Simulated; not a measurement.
## Run report: Ga5SbN6, single-point calculation

The run: single-point calculation of Ga5SbN6 (P31m, 12 atoms in the cell). Method and program: DFT PBE, scalar-relativistic, plane waves, PAW, no spin polarisation.

The structure derives from a Materials Project entry. It belongs to a series of runs on one base structure; here: band edges sought over the zone.

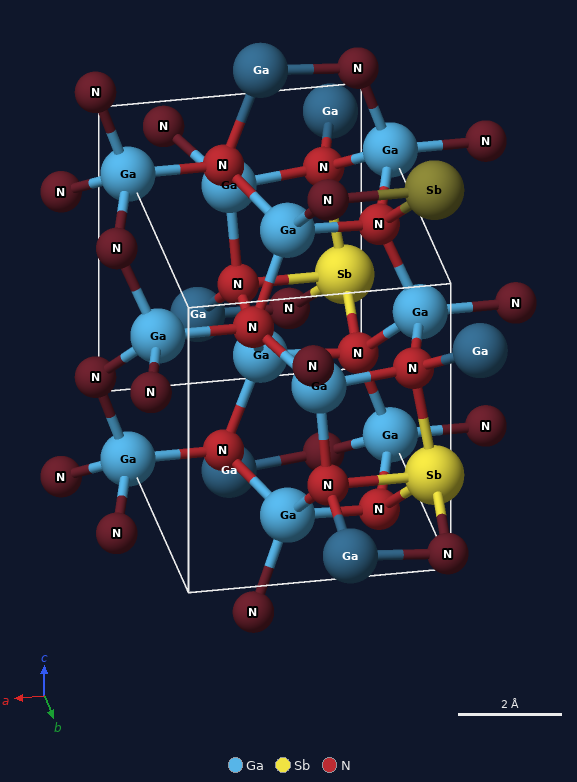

Fig. 1: The input geometry (ball-and-stick view of the cell of the calculation, seen at an oblique angle; neighbours outside the cell are drawn fainter). An atom can appear more than once, as a periodic image. Near neighbours in the periodic cell (some may lie outside the picture): Ga has 4 N at 1.94 to 2.01 Å; Sb has 4 N at 2.21 to 2.23 Å; N has 3 Ga at 1.94 to 2.01 Å and 1 Sb at 2.21 to 2.23 Å; N has 4 Ga at 1.99 to 2.00 Å.

Input file
```yaml
crystal:
  lattice:
    - [0.0, 0.0, -5.4601044028]
    - [-4.9529170865, -2.8595680132, 0.0]
    - [-1.0e-10, 5.7191360263, 0.0]
  atoms:
    - { symbol: Ga, position: [0.5029308181, 0.3496562465, 0.3333333333] }
    - { symbol: Ga, position: [0.5029308181, 0.6503437535, -0.0163229132] }
    - { symbol: Ga, position: [0.5029308181, 0.0, 0.6829895798] }
    - { symbol: Ga, position: [0.0025837619, 0.6666666667, 0.6666666667] }
    - { symbol: Sb, position: [0.0628625252, 0.0, 0.3333333333] }
    - { symbol: Ga, position: [0.0025837619, 0.3333333333, 0.0] }
    - { symbol: "N", position: [0.1427623267, 0.3818994289, 0.3333333333] }
    - { symbol: "N", position: [0.1427623267, 0.6181005711, -0.0485660955] }
    - { symbol: "N", position: [0.1427623267, 0.0, 0.7152327622] }
    - { symbol: "N", position: [0.6385261328, 0.6666666667, 0.6666666667] }
    - { symbol: "N", position: [0.4678382511, 0.0, 0.3333333333] }
    - { symbol: "N", position: [0.6385261328, 0.3333333333, 0.0] }
basis:
  ecutwfc: 420
kpoints:
  mp_grid: { grid: [6, 6, 6] }
  band_path: { path: [VBM, CBM], npoints: 2 }
hamiltonian:
  xc: pbe
scf:
  occupations: { method: gaussian, width: 0.02 }
output:
  forces: true
  stress: true
  eigenvalues: true
checkpoint:
  read: start.run
  write: ck
  compress: false
  write_wavefunctions: false
  write_every: 100000
```

Machine: 2 threads of Intel Xeon (Granite Rapids), 32 GiB of memory available, shared host.

Command:
```bash
dft run input.yaml --threads 2 --pin off --max-ram 5120MiB --backend cpu --events-out ev --progress --plain --runs-dir out
```

Output
```
Engine: dft, x86_64-unknown-linux-gnu
Pseudopotentials: kind: paw
Pseudopotential: Ga, paw, valence charge 13, recommended cutoff 420 eV (normal), Ga.paw
Pseudopotential: Sb, paw, valence charge 15, recommended cutoff 420 eV (normal), Sb.paw
Pseudopotential: N, paw, valence charge 5, recommended cutoff 420 eV (normal), N.paw
Functional definition: PBE
  parameter kappa = 0.804
  parameter beta = 0.06672455060314922
  exchange = pbe_x(kappa = kappa, mu = beta*pi^2/3)
  correlation = pbe_c(beta = beta)
Crystal: 12 atoms, lattice volume = 154.665 Å³
Basis set: ecut = 420 eV, 3031 PW (Γ), exchange–correlation on 80×80×80 points (8 copies of the dense FFT grid, shifted against one another)
Bands: 67, of which v1, the nominal top of the filled ones, is band 55 counted from 1 (54 counted from 0)
Symmetry: 6 space group operations
Space group: P31m (ITA 157), of the structure as read, at distance tolerance 5.4e-5 Å
k-points: 34 of 216 (time reversal used)
Non-local potential: Ga, projectors of the file, l = 0: 2, l = 1: 2, l = 2: 3, l = 3: 1
Non-local potential: Sb, projectors of the file, l = 0: 2, l = 1: 2, l = 2: 2, l = 3: 2
Non-local potential: N, projectors of the file, l = 0: 2, l = 1: 2, l = 2: 1
PAW form: soft (Blöchl's): semilocal exchange-correlation on the pseudo side does not see the compensation charge
PAW one-centre angular grid: Ga, 590 points (default); XC on 64 Gauss nodes
PAW one-centre angular grid: Sb, 590 points (default); XC on 64 Gauss nodes
PAW one-centre angular grid: N, 110 points (default); XC on 64 Gauss nodes
Initial density: read from a saved state, or passed on in memory by an earlier SCF of this step, an earlier step, the calling program or the single point that the run made first
Initial wavefunctions: pseudopotential atomic-orbital guess
Functional: x = pbe(κ = 0.804, μ = 0.2195149727645171), c = pbe(β = 0.06672455060314922)
iter 1 solved again at ethr=6.67e-8 eV; its pass at ethr=3.10e-3 eV (dr2=7.33e-5 eV) is discarded
SCF iter   1: F=—  HF=-27705.835916 eV  |F-HF|=—  |Δ(HF+E_count)|=         —  Δρ=1.30e-6  dr2=2.46e-9  ethr=6.67e-8  ⟨swp⟩=3.0  Hψ=15222  notcnv=0
eigensolver tolerance schedule: the retry pair's looser diagonalisation over-reported the residual by 29864.13 of it (diagonalisation noise at 1.80 of the residual, at the tolerance the schedule requests for it); recorded, not acted on — ethr = c·dr2/N_el stays at c = 1.0e-1
preconditioner: auto → Resta (q_TF=auto, 2.578 Å⁻¹)  ε∞=4.4  [insulator: Δε(μ)=1.613 eV  Ē_g=16.979 eV  σ=0.020 eV  W_gap=1.00  n_scr=46 (ndim 8)  ℏωp=31.3 eV  f_vac=0.010  D(μ)=0.00/eV (n_scr^D=0)  ε∞_Penn≈4.4]
SCF iter   2: F=-27705.835917 eV  HF=-27705.835917 eV  |F-HF|=5.82e-10  |Δ(HF+E_count)|=   2.08e-7  Δρ=8.19e-7  dr2=1.01e-9  ethr=2.23e-12  ⟨swp⟩=7.7  Hψ=9599  notcnv=0
SCF 1 converged in 2 iterations: F = -27705.835917 eV  dr2 = 1.01e-9
  greatest PAW one-centre occupation: 0.996 electrons in one spin orbital (limit 2), on the Sb atom at site 4 (counted from 0), in its partial waves of l = 2
NSCF: frozen V_eff on 34 k-points
NSCF: frozen V_eff on 34 k-points
NSCF: frozen V_eff on 34 k-points
NSCF: frozen V_eff on 34 k-points
NSCF: frozen V_eff on 15 k-points
NSCF: frozen V_eff on 6 k-points
NSCF: frozen V_eff on 26 k-points
NSCF: frozen V_eff on 26 k-points
NSCF: frozen V_eff on 11 k-points
NSCF: frozen V_eff on 8 k-points
NSCF: frozen V_eff on 7 k-points
NSCF: frozen V_eff on 2 k-points
NSCF: frozen V_eff on 11 k-points
NSCF: frozen V_eff on 8 k-points
NSCF: frozen V_eff on 20 k-points
NSCF: frozen V_eff on 6 k-points
NSCF: frozen V_eff on 1 k-points
NSCF: frozen V_eff on 3 k-points
SCF converged after 2 iterations
Free energy (F): -27705.835917 eV
Harris-Foulkes:  -27705.835917 eV  (|F-HF|=5.82e-10)
Internal energy: -27705.835917 eV  (E = F + TS)
E sigma→0 (E₀):  -27705.835917 eV
Fermi energy:    10.874137 eV
--- Per-component energies (eV) ---
  E_band       = -228.579364
  E_kinetic    = 1565.129003
  E_local      = -11878.970629  (includes V_loc(G=0)·N_el)
  E_nonlocal   = 2781.562890
  E_hartree    = 5423.208650
  E_xc         = -839.503537
  E_vxc        = -839.288595  (∫ρ·V_xc dr)
  E_paw        = -15305.614938  (= ΣΔE_a)
  E_vpaw       = -2703.429962  (= ΣTr[D̂ρ^β])
  E_aug_tail   = 0.000196  (compensation charges beyond the density's cutoff)
  E_ewald      = -9451.647551
  E_smearing   = -0.000000  (= −TS)
  E_closure    = 0.000000  (closes the sum)
  Σ components = -27705.835917   (vs F -27705.835917, Δ=0.00e0)
--- Forces (eV/Å), atoms counted from 1 ---
  atom   1  Ga     0.00152191     0.00087868    -0.00155091
  atom   2  Ga    -0.00152191     0.00087868    -0.00155091
  atom   3  Ga     0.00000000    -0.00175736    -0.00155091
  atom   4  Ga     0.00000000    -0.00000000    -0.00087894
  atom   5  Sb     0.00000000    -0.00000000     0.00012172
  atom   6  Ga    -0.00000000     0.00000000    -0.00087894
  atom   7  N      0.00314623     0.00181647     0.00200241
  atom   8  N     -0.00314623     0.00181647     0.00200241
  atom   9  N      0.00000000    -0.00363295     0.00200241
  atom  10  N      0.00000000    -0.00000000    -0.00041430
  atom  11  N     -0.00000000    -0.00000000     0.00110942
  atom  12  N     -0.00000000     0.00000000    -0.00041430
  max |Σ_I F_I| component: 8.11e-7 eV/Å
--- Stress (GPa, compression-positive) ---
       -0.011085       0.000000      -0.000000
        0.000000      -0.011085       0.000000
        0.000000       0.000000       0.019453
  P = ⅓ Tr σ = -0.0009 GPa (-0.009 kbar)
--- Band table (eV; the first three rows and the last of 34) ---
  k-point 0: bands = ["-19.0049", "-19.0049", "-18.8908", "-18.8908", "-18.8626", "-6.6373", "-5.7580", "-5.6828", "-5.5159", "-5.5159", "-5.3862", "-4.4617", "-4.4617", "-4.3824", "-4.3824", "-4.3516", "-4.3279", "-4.3184", "-4.3184", "-4.2878", "-4.2878", "-4.2746", "-4.2746", "-4.2728", "-4.1607", "-4.1607", "-4.1227", "-4.0331", "-4.0331", "-4.0200", "-4.0200", "-2.9630", "-2.8298", "-2.5734", "-2.5488", "-2.5488", "1.8504", "2.8989", "3.2985", "3.6445", "3.6445", "4.0231", "4.0231", "5.9828", "5.9971", "6.0805", "6.0805", "6.5864", "6.5864", "7.8153", "7.8153", "8.5525", "8.9199", "8.9199", "9.2818", "11.6803", "13.5803", "13.5803", "14.2623", "15.4298", "15.4298", "15.8614", "16.1722", "16.1722", "16.6485", "17.1671", "17.1671"]
  k-point 1: bands = ["-19.0049", "-19.0048", "-18.8908", "-18.8908", "-18.8625", "-6.5514", "-5.7592", "-5.6982", "-5.5431", "-5.5217", "-5.3790", "-4.4513", "-4.4480", "-4.3832", "-4.3771", "-4.3535", "-4.3375", "-4.3275", "-4.3132", "-4.2995", "-4.2864", "-4.2752", "-4.2696", "-4.2553", "-4.1558", "-4.1504", "-4.1265", "-4.0450", "-4.0416", "-4.0124", "-4.0093", "-3.1130", "-2.8841", "-2.8371", "-2.4728", "-2.3763", "1.8068", "2.8132", "3.0567", "3.7344", "3.9033", "4.4001", "4.4365", "5.4350", "5.6242", "6.3554", "6.5128", "6.8722", "7.0026", "7.2108", "7.6683", "8.0818", "8.6674", "8.8478", "9.8785", "11.8189", "13.6488", "13.7015", "14.3848", "15.0449", "15.1507", "15.7130", "15.9116", "16.1059", "16.4205", "17.0417", "17.2888"]
  k-point 2: bands = ["-19.0049", "-19.0046", "-18.8909", "-18.8908", "-18.8624", "-6.3254", "-5.8095", "-5.7342", "-5.5893", "-5.5323", "-5.3688", "-4.4291", "-4.4143", "-4.3804", "-4.3660", "-4.3580", "-4.3430", "-4.3370", "-4.3209", "-4.3056", "-4.2885", "-4.2745", "-4.2561", "-4.2244", "-4.1464", "-4.1391", "-4.1129", "-4.0599", "-4.0475", "-4.0035", "-3.9963", "-3.5501", "-3.0954", "-2.7264", "-2.4831", "-2.3148", "1.7453", "2.7591", "2.9953", "3.8152", "4.3569", "4.7132", "5.1085", "5.3430", "5.6175", "6.0718", "6.4914", "6.9282", "7.1918", "7.3406", "7.5654", "7.7550", "8.4903", "8.5958", "10.0637", "12.2886", "13.5642", "13.7167", "14.0050", "14.6501", "14.9296", "15.1758", "15.5776", "16.0102", "16.4729", "16.8726", "17.3691"]
  k-point 33: bands = ["-19.0047", "-19.0047", "-18.8909", "-18.8909", "-18.8615", "-5.9613", "-5.7493", "-5.7493", "-5.5862", "-5.5862", "-5.3698", "-4.4141", "-4.4141", "-4.3947", "-4.3655", "-4.3364", "-4.3364", "-4.3311", "-4.3127", "-4.3127", "-4.2787", "-4.2698", "-4.2698", "-4.1562", "-4.1562", "-4.1503", "-4.1006", "-4.0350", "-4.0350", "-3.9814", "-3.6922", "-3.4319", "-3.4319", "-3.2456", "-3.2456", "-2.5059", "1.4400", "3.5173", "3.5173", "3.9039", "3.9039", "3.9153", "6.3400", "6.3400", "6.6059", "6.9170", "6.9170", "7.0622", "7.0622", "7.4028", "7.5021", "7.8602", "7.8602", "8.2090", "9.4812", "12.4947", "12.4947", "12.6118", "13.5025", "13.5025", "14.0265", "15.4506", "15.4506", "15.9289", "16.5554", "16.5554", "17.2803"]
```

Summary

| quantity | value |
| --- | --- |
| outcome | converged |
| space group (tolerance 0.01 Å) | P31m (157) |
| electrons treated | 110 |
| free energy | −27705.8359 eV |
| Fermi energy | 10.874 eV |
| gap on the k-point mesh | 1.61 eV |
| gap on the band path | 1.60 eV |
| pressure | 0.00 GPa |
| largest force (length of the vector) | 0.004 eV/Å |
| wall time | 37 s (CPU time 72 s) |
| peak memory | 0.65 GiB |
